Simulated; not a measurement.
# Energy along a hop: V_F in KAsF₆

An F vacancy in KAsF₆ (R3̄), in a supercell of 64 atoms. A path for an F atom between two relaxed sites was found by the nudged elastic band method with five images, the highest of which climbs to the saddle (PBEsol). Points are images; the line only guides the eye.

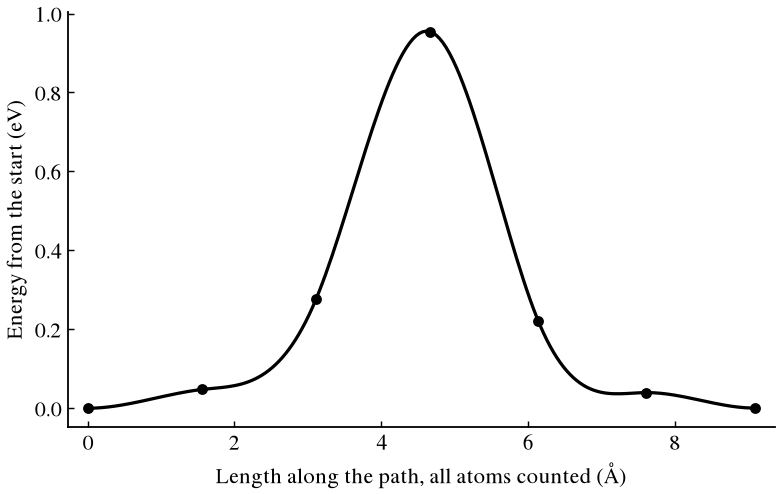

The barrier is 0.95 eV, the same both ways to within 0.01 eV. At the highest image the moving F atom is 2.05 Å from its nearest neighbour, an As atom, against 1.76 Å at the start. With an assumed attempt frequency of 10¹³ per second, that means less than one hop in a quarter of an hour at 300 K. Whether KAsF₆ takes this structure at room conditions isn't tested here.

Values given without a source come from calculations.

Measured cost: 74 s on 1 × NVIDIA GB200 (shared by up to 2 runs) with 32 threads of Arm Neoverse V2, shared host (nudged elastic band, PBEsol, spin-polarised, K8As8F47, 63 atoms, k-mesh 1×1×1, cutoff 420 eV).
